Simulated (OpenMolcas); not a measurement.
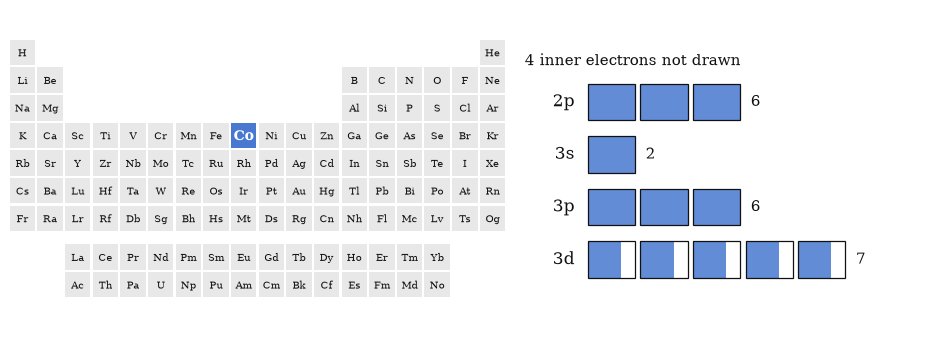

Left, the place of cobalt in the periodic table; right, the outer shells of the leading configuration of the lowest level: a box for each of the 2l + 1 orbitals, shaded by the share of the shell that is filled, with the electron count at the right.

# Multiconfigurational calculation: Co²⁺ (part 1 of 2)

System: Co²⁺, among 6 point charges of −2 e at 1.74 Å, tetragonal octahedron (D4h), axial distortion 1.06, whose field is part of the energies.
Method: state-averaged CASSCF, active space 7 electrons in the shell 3d, basis ANO-RCC-VDZP, DKH2 scalar Hamiltonian, spin-orbit coupling by RASSI with atomic mean-field integrals (OpenMolcas).

## Results in brief

| quantity | value |
| --- | --- |
| outcome | converged |
| energy of the lowest spin-free term | −1398.22576 hartree |
| energy of the lowest spin-orbit level | −1398.22703 hartree |
| largest spread among components of a term | 0.0 cm⁻¹ |
| hardware | 1 CPU thread, shared host |
| wall time | 16 s |

## Notes

Without dynamic correlation the splittings between terms come out too large, often by 20 to 50 %. Caveats: point charges lack covalency, field too small at true ligand charges; small active space favours high spin, ground spin may be wrong.

## Input
```
&GATEWAY
Coord
1

Co 0.0 0.0 0.0
Basis=ANO-RCC-VDZP
Group=XYZ
NoMove
AngMom=0.0 0.0 0.0
AMFI
XField
3 Angstrom 0
1.740000 0.000000 0.000000 -2.000000
0.000000 1.740000 0.000000 -2.000000
0.000000 0.000000 1.844400 -2.000000
&SEWARD
&RASSCF
FileOrb=start.orb
Symmetry=1
Spin=4
nActEl=7 0 0
Inactive=3 6
Ras2=5 0
CIRoot=10 10 1
SDav=10
CIMx=300
Iter=120 100
PrWF=0.3
OrbListing=Nothing
MaxOrb=0
SupSym
1
10 4 5 6 7 8 11 12 13 14 15
0
>>> COPY $Project.JobIph JOB001
&RASSCF
FileOrb=start.orb
Symmetry=1
Spin=2
nActEl=7 0 0
Inactive=3 6
Ras2=5 0
CIRoot=40 40 1
SDav=40
CIMx=300
Iter=120 100
PrWF=0.3
OrbListing=Nothing
MaxOrb=0
SupSym
1
10 4 5 6 7 8 11 12 13 14 15
0
>>> COPY $Project.JobIph JOB002
&RASSI
NrOfJobIphs=2 10 40
1 2 3 4 5 6 7 8 9 10
1 2 3 4 5 6 7 8 9 10 11 12 13 14 15 16 17 18 19 20 21 22 23 24 25 26 27
28 29 30 31 32 33 34 35 36 37 38 39 40
IphNames
JOB001
JOB002
EJob
SpinOrbit
DIPRint=1.0
SOCoupling=1000.0
Subsets=2
Property=9
'ANGMOM' 1 'ANGMOM' 2 'ANGMOM' 3 'MLTPL  1' 1 'MLTPL  1' 2 'MLTPL  1' 3
'AMFI' 1 'AMFI' 2 'AMFI' 3
SOProperty=3
'ANGMOM' 1 'ANGMOM' 2 'ANGMOM' 3
```

The file start.orb holds starting orbitals from an earlier step. A driver script formed the levels outside the program, from RASSI's spin-orbit matrix and the active-space energies, averaged over the components of each term or state.

Command:
```bash
OMP_NUM_THREADS=1 MOLCAS_MEM=1689 MOLCAS_PROJECT=a pymolcas a.inp > a.log  # once for each step of the input, in one work folder
```

## Log (extracts)
```
--- SEWARD ---
Basis set label: CO.ANO-RCC...5S4P2D1F.

      Electronic valence basis set:
      ------------------
      Associated Effective Charge  27.000000 au
      Associated Actual Charge     27.000000 au
      Nuclear Model: Point charge

      Shell  nPrim  nBasis  Cartesian Spherical Contaminant
         s      21       5        X
         p      15       4        X
         d      10       2                 X
         f       6       1                 X
                  Relativistic Douglas-Kroll-Hess integrals:
                    - DKH order of Hamiltonian: 2
                    - DKH order of Properties : 0
                  Atomic mean-field integrals
--- RASSCF ---
Wave function specifications:
      -----------------------------

      Number of closed shell electrons          18
      Number of electrons in active shells       7
      Max number of holes in RAS1 space          0
      Max nr of electrons in RAS3 space          0
      Number of inactive orbitals                9
      Number of active orbitals                  5
      Number of secondary orbitals              20
      Spin quantum number                      1.5
      State symmetry                             1
Orbital specifications:
      -----------------------

      Symmetry species                           1   2
                                                ag  au
      Frozen orbitals                            0   0
      Inactive orbitals                          3   6
      Active orbitals                            5   0
      RAS1 orbitals                              0   0
      RAS2 orbitals                              5   0
      RAS3 orbitals                              0   0
      Secondary orbitals                         7  13
      Deleted orbitals                           0   0
      Number of basis functions                 15  19
      Number of CSFs                            10
      Number of root(s) required                10
      Iter CI   SX   CI       RASSCF       Energy    max ROT     max BLB   max BLB  Level Ln srch  Step   QN
          iter iter root      energy       change     param      element    value   shift minimum  type update
 Nr of preliminary CI iterations:   1
      Total energies have been shifted. Add                -1000.00 au
        1   1    6    0  -398.11575445    0.00E+00  -1.07E-01*   8  15 1  2.71E-01*  0.00   0.00    SX    NO
        2   1    7    0  -398.13452299   -1.88E-02*  8.05E-02    6  12 2  2.16E-01*  0.00   0.00    SX    NO
        3   1    6    0  -398.13495082   -4.28E-04* -7.06E-02    5  11 2 -1.99E-01*  0.00   0.00    SX    NO
        4   1    6    0  -398.14028882   -5.34E-03*  7.02E-02    6  12 2  1.90E-01*  0.00   0.00    SX    NO
        5   1    6    0  -398.13958448    7.04E-04* -2.22E-02    5  11 2 -1.86E-01*  0.00   0.50    LS   YES
        6   1    6    0  -398.16609202   -2.65E-02* -2.32E-02    5  11 2 -6.58E-02*  0.00   1.58    SX   YES
        7   1    6    0  -398.16757093   -1.48E-03*  1.94E-02    6  12 2  5.56E-02*  0.00   0.55    SX   YES
        8   1    6    0  -398.16823764   -6.67E-04* -1.67E-02    5  11 2 -4.68E-02*  0.00   0.54    SX   YES
        9   1    6    0  -398.16872591   -4.88E-04*  1.48E-02    6  12 2  4.12E-02*  0.00   0.53    SX   YES
       10   1    6    0  -398.16899661   -2.71E-04* -1.33E-02    6  12 2 -3.68E-02*  0.00   0.53    SX   YES
        ...
       96   1    5    0  -398.17012832    4.59E-09  -2.37E-03    6  12 2 -8.89E-03*  0.00   0.50    SX   YES
       97   1    5    0  -398.17018667   -5.84E-05*  6.82E-04    6  12 2  3.60E-03*  0.00   0.71    QN   YES
       98   1    3    0  -398.17019803   -1.14E-05* -4.04E-07    6  12 2  5.26E-06   0.00   1.00    QN   YES
       99   1    2    0  -398.17019803   -9.32E-12  -6.46E-08    6  12 2  5.63E-07   0.00   1.09    QN   YES
      Convergence after 99 iterations
      100   1    2    0  -398.17019803    6.82E-13  -6.46E-08    4  11 1  3.47E-08   0.00   1.09    QN   YES
      Natural orbitals and occupation numbers for root  1
      sym 1:   1.071176   1.928824   1.000000   1.928824   1.071176
      Natural orbitals and occupation numbers for root  2
      sym 1:   1.935849   1.935849   1.064151   1.064151   1.000000
      Natural orbitals and occupation numbers for root  3
      sym 1:   1.935849   1.064151   1.000000   1.935849   1.064151
::    RASSCF root number  1 Total energy:  -1398.22576206
::    RASSCF root number  2 Total energy:  -1398.22028423
::    RASSCF root number  3 Total energy:  -1398.22028423
::    RASSCF root number  4 Total energy:  -1398.18966128
::    RASSCF root number  5 Total energy:  -1398.18669448
::    RASSCF root number  6 Total energy:  -1398.18669448
::    RASSCF root number  7 Total energy:  -1398.14562545
::    RASSCF root number  8 Total energy:  -1398.11474453
::    RASSCF root number  9 Total energy:  -1398.11474453
::    RASSCF root number 10 Total energy:  -1398.09748503
--- RASSCF ---
Wave function specifications:
      -----------------------------

      Number of closed shell electrons          18
      Number of electrons in active shells       7
      Max number of holes in RAS1 space          0
      Max nr of electrons in RAS3 space          0
      Number of inactive orbitals                9
      Number of active orbitals                  5
      Number of secondary orbitals              20
      Spin quantum number                      0.5
      State symmetry                             1
Orbital specifications:
      -----------------------

      Symmetry species                           1   2
                                                ag  au
      Frozen orbitals                            0   0
      Inactive orbitals                          3   6
      Active orbitals                            5   0
      RAS1 orbitals                              0   0
      RAS2 orbitals                              5   0
      RAS3 orbitals                              0   0
      Secondary orbitals                         7  13
      Deleted orbitals                           0   0
      Number of basis functions                 15  19
      Number of CSFs                            40
      Number of root(s) required                40
      Iter CI   SX   CI       RASSCF       Energy    max ROT     max BLB   max BLB  Level Ln srch  Step   QN
          iter iter root      energy       change     param      element    value   shift minimum  type update
 Nr of preliminary CI iterations:   1
      Total energies have been shifted. Add                -1000.00 au
        1   1    4    0  -398.04962314    0.00E+00   7.10E-03    6  13 1 -1.62E-02*  0.00   0.00    SX    NO
        2   1    6    0  -398.04974463   -1.21E-04*  6.04E-03    4  12 2 -1.90E-02*  0.00   0.00    SX    NO
        3   1    6    0  -398.04973342    1.12E-05*  6.39E-03    4  12 2  1.67E-02*  0.00   0.00    SX    NO
        4   1    6    0  -398.04971363    1.98E-05* -6.59E-03    4  12 2 -1.78E-02*  0.00   0.00    SX    NO
        5   1    6    0  -398.04969684    1.68E-05* -4.67E-03    4  12 2  1.83E-02*  0.00   0.49    SX   YES
        6   1    5    0  -398.04994548   -2.49E-04*  1.31E-03    4  12 2 -7.20E-03*  0.00   0.72    QN   YES
        7   1    4    0  -398.04999168   -4.62E-05* -1.51E-05    6  10 2 -6.31E-05   0.00   1.01    QN   YES
        8   1    3    0  -398.04999168   -5.12E-09  -2.03E-07    4  12 2  1.92E-06   0.00   1.00    QN   YES
      Convergence after  8 iterations
        9   1    3    0  -398.04999168   -4.55E-13  -2.03E-07    4  12 2  3.03E-07   0.00   1.00    QN   YES
      Natural orbitals and occupation numbers for root  1
      sym 1:   0.145732   1.940764   1.014721   1.940764   1.958018
      Natural orbitals and occupation numbers for root  2
      sym 1:   1.020214   1.945487   0.199506   1.945487   1.889308
      Natural orbitals and occupation numbers for root  3
      sym 1:   1.015786   1.932057   1.067917   1.932057   1.052184
::    RASSCF root number  1 Total energy:  -1398.15865151
::    RASSCF root number  2 Total energy:  -1398.14750070
::    RASSCF root number  3 Total energy:  -1398.13428216
::    RASSCF root number  4 Total energy:  -1398.12943180
::    RASSCF root number  5 Total energy:  -1398.12943180
::    RASSCF root number  6 Total energy:  -1398.12591226
::    RASSCF root number  7 Total energy:  -1398.12591226
::    RASSCF root number  8 Total energy:  -1398.12254826
::    RASSCF root number  9 Total energy:  -1398.10652305
::    RASSCF root number 10 Total energy:  -1398.10283998
::    RASSCF root number 11 Total energy:  -1398.10179450
::    RASSCF root number 12 Total energy:  -1398.10179450
::    RASSCF root number 13 Total energy:  -1398.08621858
::    RASSCF root number 14 Total energy:  -1398.08621858
::    RASSCF root number 15 Total energy:  -1398.08493572
::    RASSCF root number 16 Total energy:  -1398.08400947
::    RASSCF root number 17 Total energy:  -1398.08096986
::    RASSCF root number 18 Total energy:  -1398.08096986
::    RASSCF root number 19 Total energy:  -1398.07747060
::    RASSCF root number 20 Total energy:  -1398.07389329
::    RASSCF root number 21 Total energy:  -1398.06166547
::    RASSCF root number 22 Total energy:  -1398.06166547
::    RASSCF root number 23 Total energy:  -1398.05615316
::    RASSCF root number 24 Total energy:  -1398.05477993
::    RASSCF root number 25 Total energy:  -1398.05477993
::    RASSCF root number 26 Total energy:  -1398.05396928
::    RASSCF root number 27 Total energy:  -1398.05332894
::    RASSCF root number 28 Total energy:  -1398.04979694
::    RASSCF root number 29 Total energy:  -1398.00464186
::    RASSCF root number 30 Total energy:  -1398.00274372
```

(Continued in part 2.)
